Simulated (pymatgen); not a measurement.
# SeF₄ seen with X-rays and with neutrons

SeF₄ in the orthorhombic space group P2₁2₁2₁, a = 4.992 Å, b = 5.559 Å and c = 11.081 Å (computed by DFT). The two patterns below are simulations from the same structure, for Mo Kα₁ radiation (0.7093 Å) and neutrons of 1.622 Å (without magnetic scattering). The axis Q = 4π sin θ/λ doesn’t depend on the wavelength, so lines of the same planes stand at the same place.

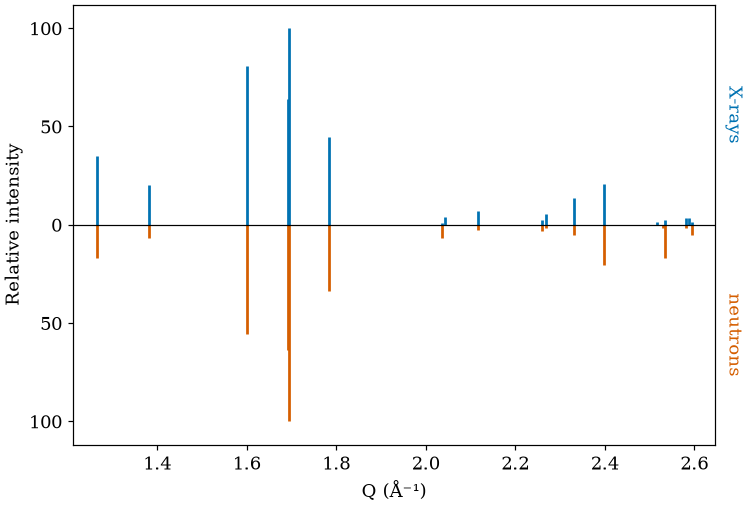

(102), at d = 3.708 Å, is the strongest line with both in the range shown. (012) goes from 81 % with X-rays to 56 % with neutrons. X-rays scatter from electrons, so Se with 34 of them outweighs F with 9, and the atoms' scattering falls off towards high Q. Neutrons scatter from nuclei, without such a fall-off, and with scattering lengths that have nothing to do with the number of electrons: 8.0 fm for Se and 5.7 fm for F. The X-ray pattern was computed with B factors of 0.8 to 1.1 Å², the neutron pattern with the atoms at rest. Both patterns are scaled to their strongest line in the range shown; lines under about 1 % are missing. Whether SeF₄ takes this structure at room conditions isn't tested here.

Measured cost of the runs behind these results (pymatgen, SeF4), all on 1 thread of Arm Neoverse N1, shared host:

| run | wall time |
| --- | --- |
| X-ray powder pattern | 2.8 s |
| neutron powder pattern | 2.7 s |
